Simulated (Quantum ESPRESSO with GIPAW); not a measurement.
# Li₂Si₂O₅: what parts the ¹⁷O shieldings of O(3) and O(2)

Li₂Si₂O₅ in the orthorhombic space group Ccc2. Shieldings were computed by the GIPAW method with LDA in Quantum ESPRESSO, after the atoms had been relaxed with PBEsol in the given cell. The method adds up four parts: the currents of the core electrons, of the valence electrons as smooth waves, and two corrections for what these waves miss close to the nucleus, one diamagnetic and one paramagnetic.

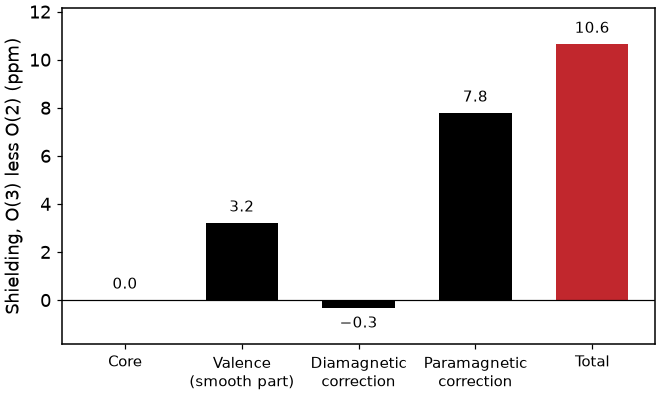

| site | neighbours | core | valence | diamagnetic corr. | paramagnetic corr. | shielding (ppm) |
| --- | --- | --- | --- | --- | --- | --- |
| O(2) | the bridge Si–O–Si (angle 129°) | 269.6 | 52.0 | 19.0 | −157.8 | 182.8 |
| O(1) | the bridge Si–O–Si (angle 159°) | 269.6 | 53.7 | 19.3 | −153.8 | 188.6 |
| O(3) | one Si and three Li at 1.59 to 1.93 Å | 269.6 | 55.2 | 18.6 | −150.0 | 193.4 |

O(3) is shielded by 10.6 ppm more than O(2). Most of this, 7.8 ppm, comes from the paramagnetic correction. The core part is that of the free atom and so the same on both. The paramagnetic part depends on how easily the field mixes filled with empty states around the atom, which is where neighbours and bonds tell.

Measured cost of this study's runs, whether or not they are used above (LDA, Li2Si2O5, 18 atoms, k-mesh 3×3×3, cutoff 115 Ry), all on 4 MPI ranks of Arm Neoverse V1, shared host:

| program | run | wall time |
| --- | --- | --- |
| Quantum ESPRESSO's pw.x | SCF | 7.4 min |
| Quantum ESPRESSO's gipaw.x | NMR shieldings | 69 min |

Each time is that of one step. Some steps read the files of earlier runs, which need not all be listed here.

[This study's Quantum ESPRESSO runs used a patched development version (8.0dev).]
